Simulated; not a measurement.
# Cu2H4: single-point calculation

Cu2H4, computed with RKS rPW86-PBE-d3bj/def2-SVPD.

Some settings of this run were made unusual or wrong on purpose. The geometry comes from this level: r2SCAN-D4/def2-TZVP. Figures and captions count atoms from 1; the log counts them from 0 in places.

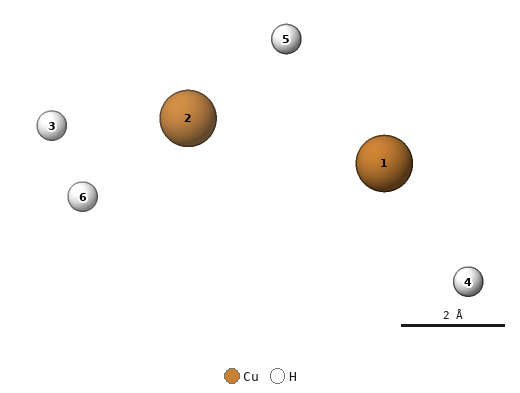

The input geometry (ball-and-stick view, seen at a tilt; atoms are numbered from 1 in the order of the input).

### What the run reported

```tsv
quantity	value
outcome	converged
total energy	−89366.1882 eV
mean-field energy	−89366.0759 eV
dispersion energy	−0.1123 eV
SCF solution under orbital rotations	stable
largest force (length of the vector)	3.826 eV/Å
dipole moment	7.04 D
hardware	4 threads of Intel Xeon @ 2.50GHz, 11 GiB of memory available, shared host
wall time	3.9 s (CPU time 14 s)
peak memory	0.21 GiB
```

### Diagnosis

A setting was made wrong on purpose: the coordinates are scaled as if typed in the wrong unit. The program still converged; that alone doesn't make its numbers results for the intended system.

### Input
```yaml
crystal:
  periodic: [false, false, false]
  atoms:
    - {symbol: Cu, position_ang: [-0.043989, -2.550772, -1.890908]}
    - {symbol: Cu, position_ang: [0.569864, 0.725986, 0.985141]}
    - {symbol: H, position_ang: [0.331828, 3.337967, 2.695771]}
    - {symbol: H, position_ang: [-2.012664, -3.092374, -3.864275]}
    - {symbol: H, position_ang: [2.022916, -1.801849, 0.312396]}
    - {symbol: H, position_ang: [-0.867936, 3.381023, 1.761876]}
basis:
  gaussian: {orbitals: def2-SVPD}
hamiltonian: {xc: {name: rPW86-PBE}, dispersion: d3bj}
scf: {omitted_lower_state_checks: [starts]}
output: {forces: true}
```

Run as:
```bash
dft run in.yaml --threads 4 --pin off --events-out ev --progress --plain --max-ram 3916MiB
```

### What the program printed
```
Functional definition: rPW86-PBE
  name "rPW86-PBE"
  cite "Murray, Lee & Langreth, J. Chem. Theory Comput. 5, 2754 (2009) doi:10.1021/ct900365q"
  cite "Perdew, Burke & Ernzerhof, Phys. Rev. Lett. 77, 3865 (1996) doi:10.1103/PhysRevLett.77.3865"
  parent pbe
  exchange = rpw86_x
  correlation = pbe_c
these checks for a lower state are left out or cut short: starts
1056 factors; their error is unknown
mean field evaluation 1: about -89360.1238 eV, gradient 5.4e1 eV
mean field evaluation 2: about -88226.8170 eV, gradient 3.1e2 eV
mean field evaluation 4: about -89343.0214 eV, gradient 6.7e1 eV
mean field evaluation 8: about -89366.1219 eV, gradient 1.4e-1 eV
mean field evaluation 16: about -89366.0757 eV, gradient 4.0e-5 eV
mean field -89366.07573990 eV, -3284.1427089394 hartree, gradient 2.5e-5 eV, S^2 0.000000; 0 other end points of the search recorded, 0 dependent functions left out
the calculation of the forces begins
reference -89366.07589783 eV, -3284.1427147435 hartree; 31, 31 occupied and 69, 69 virtual orbitals, 1056 factors
Total energy: -89366.18819650 eV, -3284.1468416435 hartree
Atom 0 at    -0.043989    -2.550772    -1.890908 Å, force    -0.611291    -0.023560    -0.507484 eV/Å
Atom 1 at     0.569864     0.725986     0.985141 Å, force     0.448630    -0.731376    -0.171918 eV/Å
Atom 2 at     0.331828     3.337967     2.695771 Å, force    -2.939816    -0.110747    -2.445820 eV/Å
Atom 3 at    -2.012664    -3.092374    -3.864275 Å, force     1.048333     0.289705     1.051775 eV/Å
Atom 4 at     2.022916    -1.801849     0.312396 Å, force    -1.008003     0.876927    -0.170989 eV/Å
Atom 5 at    -0.867936     3.381023     1.761876 Å, force     3.062148    -0.300951     2.244436 eV/Å
Dipole moment:     0.221905     1.081448     0.964624 e Å
Checks for a lower state left out: starts
```
